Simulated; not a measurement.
## A series of single points on SrTiO3

System: SrTiO3 (10 atoms in the cell).
Method: DFT PBEsol, scalar-relativistic, plane waves, PAW, PAW set soft_1, no spin polarisation.

The 7 runs differ only in the geometry, by a strain of the cell at fixed fractional positions. Against run 4, the strain is εxx = η, εxy = 0.02 η, εxz = 0.02 η, εyy = η, εyz = 0.02 η and εzz = η. The structure derives from an entry of the Crystallography Open Database.

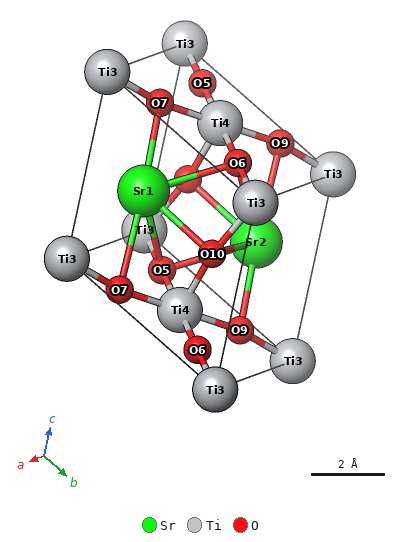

Figure 1. The structure of run 4 (ball-and-stick view of the cell of the calculation, seen slightly off an axis; atoms are numbered from 1 in the order of the input).

**Input of run 4**
```yaml
crystal:
  lattice:
    - [-2.8770442166, 2.7208768212, 3.9041848864]
    - [2.7208768212, -2.8770442166, 3.9041848864]
    - [2.767281059, 2.767281059, -4.013948044]
  atoms:
    - { symbol: Sr, position: [0.75, 0.25, 0.5] }
    - { symbol: Sr, position: [0.25, 0.75, 0.5] }
    - { symbol: Ti, position: [0.0, 0.0, 0.0] }
    - { symbol: Ti, position: [0.5, 0.5, 0.0] }
    - { symbol: O, position: [0.25, 0.25, 0.0] }
    - { symbol: O, position: [0.75, 0.75, 0.0] }
    - { symbol: O, position: [0.7252818597, 0.2252818597, 0.9505637194] }
    - { symbol: O, position: [0.2252818597, 0.2747181403, 0.5] }
    - { symbol: O, position: [0.2747181403, 0.7747181403, 0.0494362806] }
    - { symbol: O, position: [0.7747181403, 0.7252818597, 0.5] }
basis:
  ecutwfc: 520.0
kpoints:
  mp_grid: { grid: [8, 8, 8] }
hamiltonian:
  xc: pbesol
  pseudopotentials: { kind: paw, paw: { folder: soft_1 } }
scf:
  occupations: { method: gaussian, width: 0.05 }
output:
  forces: true
  stress: true
  eigenvalues: true
```

Command:
```bash
dft run input.yaml --threads 4 --pin off --max-ram 8192MiB --backend cpu --events-out ev --progress --plain --runs-dir out
```

Lattice vectors (Å) and fractional positions of run 4:
```
  -2.877044    2.720877    3.904185
   2.720877   -2.877044    3.904185
   2.767281    2.767281   -4.013948
Sr  0.750000  0.250000  0.500000
Sr  0.250000  0.750000  0.500000
Ti  0.000000  0.000000  0.000000
Ti  0.500000  0.500000 -0.000000
O   0.250000  0.250000 -0.000000
O   0.750000  0.750000 -0.000000
O   0.725282  0.225282  0.950564
O   0.225282  0.274718  0.500000
O   0.274718  0.774718  0.049436
O   0.774718  0.725282  0.500000
```

Run 6 differs from it as follows:
```diff
-    - [-2.8770442166, 2.7208768212, 3.9041848864]
-    - [2.7208768212, -2.8770442166, 3.9041848864]
-    - [2.767281059, 2.767281059, -4.013948044]
+    - [-2.9319257954, 2.7757584, 3.9822685841]
+    - [2.7757584, -2.9319257954, 3.9822685841]
+    - [2.8221626378, 2.8221626378, -4.0920317417]
```

**Results, with one run withheld**

| run | strain parameter η (%) | free energy per atom, from the lowest run given (meV) | pressure (GPa) | gap on the mesh (eV) |
| --- | --- | --- | --- | --- |
| 1 | −3.0025 | 67.92 | 21.73 | 1.91 |
| 2 | −2.0016 | 30.51 | 13.73 | 1.87 |
| 3 | −1.0008 | 8.35 | 6.75 | 1.83 |
| 4 | 0.0000 | 0.00 | 0.67 | 1.78 |
| 5 | 1.0008 | 4.13 | −4.61 | 1.73 |
| 6 | 2.0016 | ? | ? | ? |
| 7 | 3.0025 | 45.06 | −13.11 | 1.63 |

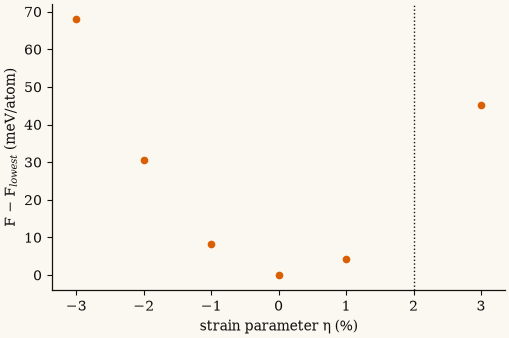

Figure 2. Free energy per atom of the runs given; the dotted line marks run 6.

What should run 6 give?

A cubic polynomial in the coordinate, fitted to the 6 runs given, misses them by at most 0.04 meV per atom. With x = η + 0.3336, it reads F = 1.2971 − 6.1241 x + 6.4837 x² − 0.21468 x³ (meV per atom). At run 6 it gives 19.62 meV per atom, and the run itself gives 19.52. The fit has its minimum at η = 0.1503 %. The gap on the mesh goes, without turning, from 1.91 eV in run 1 to 1.63 eV in run 7; run 6 has 1.68 eV. These are gaps of this functional on this mesh, which can miss the band edges; they aren't the measured gap.

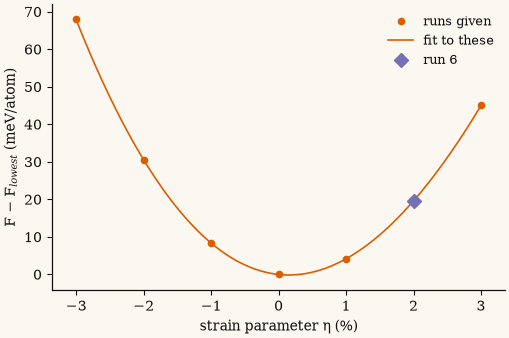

Figure 3. The fit and the withheld run.

**Output, shortened to warnings, some set-up lines, iterations and results (run 6)**
```
Warning: [file] the record states the generating functional pbe (its physics header spells it `PBE`), which answers neither for hamiltonian.xc's functional nor for the pbesol family's — results may be inconsistent (PPs are generated against a specific XC)
Warning: [file] the record states the generating functional pbe (its physics header spells it `PBE`), which answers neither for hamiltonian.xc's functional nor for the pbesol family's — results may be inconsistent (PPs are generated against a specific XC)
Warning: [file] the record states the generating functional pbe (its physics header spells it `PBE`), which answers neither for hamiltonian.xc's functional nor for the pbesol family's — results may be inconsistent (PPs are generated against a specific XC)
Basis set: ecut = 520 eV, 3351 PW (Γ), exchange–correlation on 90×90×90 points (8 copies of the dense FFT grid, shifted against one another)
Symmetry: 4 space group operations
k-points: 150 of 512
Initial density: superposition of atomic densities (chi_scale 0.1, normalization cell, long waves kept (reshape's long-wave potential 0.00 eV rms))
[...]
SCF iter   1: F=—  HF=-15314.796707 eV  |F-HF|=—  |Δ(HF+E_count)|=         —  Δρ=5.47e-2  dr2=3.24e0  ethr=3.10e-3  ⟨swp⟩=11.3  Hψ=37731  notcnv=0  defer=7
SCF iter   2: F=—  HF=-15314.311708 eV  |F-HF|=—  |Δ(HF+E_count)|=   4.85e-1  Δρ=2.70e-2  dr2=1.08e0  ethr=3.10e-3  ⟨swp⟩=2.6  Hψ=13045  notcnv=0  defer=438
SCF iter   3: F=—  HF=-15314.173469 eV  |F-HF|=—  |Δ(HF+E_count)|=   1.38e-1  Δρ=7.98e-3  dr2=6.79e-2  ethr=1.35e-3  ⟨swp⟩=2.6  Hψ=14136  notcnv=0  defer=438
SCF iter   4: F=—  HF=-15314.173824 eV  |F-HF|=—  |Δ(HF+E_count)|=   3.56e-4  Δρ=2.40e-3  dr2=4.50e-3  ethr=8.49e-5  ⟨swp⟩=2.5  Hψ=11919  notcnv=0  defer=438
SCF iter   5: F=—  HF=-15314.175580 eV  |F-HF|=—  |Δ(HF+E_count)|=   1.76e-3  Δρ=3.47e-4  dr2=1.33e-4  ethr=5.62e-6  ⟨swp⟩=2.0  Hψ=12917  notcnv=0  defer=288
SCF iter   6: F=—  HF=-15314.175695 eV  |F-HF|=—  |Δ(HF+E_count)|=   1.15e-4  Δρ=1.26e-4  dr2=1.96e-5  ethr=1.67e-7  ⟨swp⟩=2.0  Hψ=12419  notcnv=0  defer=288
SCF iter   7: F=—  HF=-15314.175821 eV  |F-HF|=—  |Δ(HF+E_count)|=   1.26e-4  Δρ=3.27e-5  dr2=1.64e-6  ethr=2.45e-8  ⟨swp⟩=2.0  Hψ=10126  notcnv=0  defer=288
SCF iter   8: F=—  HF=-15314.175821 eV  |F-HF|=—  |Δ(HF+E_count)|=   1.49e-7  Δρ=1.11e-5  dr2=1.30e-7  ethr=2.05e-9  ⟨swp⟩=2.0  Hψ=11117  notcnv=0  defer=288
SCF iter   9: F=-15314.175821 eV  HF=-15314.175821 eV  |F-HF|=1.27e-11  |Δ(HF+E_count)|=   2.72e-9  Δρ=2.35e-6  dr2=6.31e-9  ethr=1.25e-10  ⟨swp⟩=14.6  Hψ=37421  notcnv=0
SCF 1 converged in 9 iterations: F = -15314.175821 eV  dr2 = 6.31e-9
SCF converged after 9 iterations
Free energy (F): -15314.175821 eV
Harris-Foulkes:  -15314.175821 eV  (|F-HF|=1.27e-11)
Internal energy: -15314.175821 eV  (E = F + TS)
E sigma→0 (E₀):  -15314.175821 eV
Fermi energy:    10.001603 eV
--- Per-component energies (eV) ---
  E_band       = -469.680209
  E_kinetic    = 2026.887796
  E_local      = -5003.804667  (includes V_loc(G=0)·N_el)
  E_nonlocal   = 899.853319
  E_hartree    = 1719.550868
  E_xc         = -1005.846950
  E_vxc        = -1149.976813  (∫ρ·V_xc dr)
  E_paw        = -8248.886590  (= ΣΔE_a)
  E_vpaw       = -681.741495  (= ΣTr[D̂ρ^β])
  E_aug_tail   = 0.001180  (compensation charges beyond the density's cutoff)
  E_ewald      = -5702.689970
  E_core_change = 0.759192  (= ΣΔE_core)
  E_smearing   = -0.000000  (= −TS)
  E_closure    = 0.000000  (closes the sum)
  Σ components = -15314.175821   (vs F -15314.175821, Δ=0.00e0)
--- Forces (eV/Å), atoms counted from 1 ---
  atom   1  Sr     0.06779765     0.06779765     0.06625520
  atom   2  Sr    -0.06779765    -0.06779765    -0.06625520
  atom   3  Ti    -0.00000000    -0.00000000     0.00000000
  atom   4  Ti     0.00000000    -0.00000000     0.00000000
  atom   5  O      0.00105068    -0.00105068    -0.00000000
  atom   6  O     -0.00105068     0.00105068     0.00000000
  atom   7  O      0.04595827     0.04595827     0.06120700
  atom   8  O     -0.01678613     0.01678613    -0.00000000
  atom   9  O     -0.04595827    -0.04595827    -0.06120700
  atom  10  O      0.01678613    -0.01678613     0.00000000
  max |Σ_I F_I| component: 6.94e-18 eV/Å
--- Stress (GPa, compression-positive) ---
       -9.026668       3.732479       4.222412
        3.732479      -9.026668       4.222412
        4.222412       4.222412      -9.479463
  P = ⅓ Tr σ = -9.1776 GPa (-91.776 kbar)
```

The program warns: the PAW datasets were made with another functional.

Time and hardware: 7 timed runs behind this (PBEsol single point; inputs of 10 atoms) needed 33 to 43 s of wall time each (median 37 s), on 4 threads of Arm Neoverse N1. The hosts were shared with other jobs. The program was a development build.
